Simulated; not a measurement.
# The band structure of BiBrO

BiBrO (space group P4/nmm, No. 129), a = 3.916 Å and c = 8.077 Å. The plot shows bands calculated with the LDA functional (a plane-wave cutoff of 420 eV and 6 × 6 × 4 k-points). Dots are the computed points. Zero is the top of the valence band.

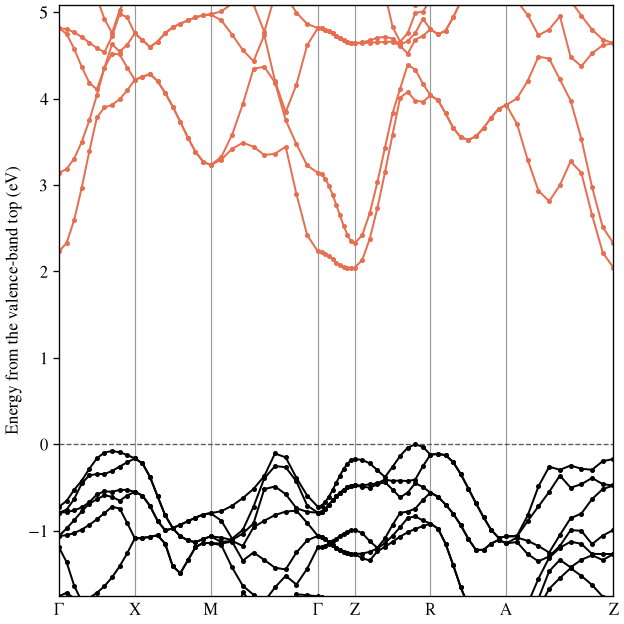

**Where on the path is the highest filled state?** Between R and Z (about 20 % of the way from R).

**Where is the bottom of the conduction band?** Between Z and Γ (about 20 % of the way from Z).

**Is the gap on this path direct, and how large is it?** Indirect, 2.04 eV; the smallest vertical gap is 2.21 eV.

Gaps from LDA tend to fall short of measured ones, often by a third or more. The run leaves out spin–orbit coupling, which for Bi splits and shifts bands noticeably.

Cost of the run (SCF and bands, LDA, BiBrO, 6 atoms, k-mesh 6×6×4, cutoff 420 eV): 11 s of wall time on 1 × NVIDIA H100 80GB HBM3 (shared by up to 6 runs) with 3 threads of AMD EPYC 7R13 (Zen 3), shared host.
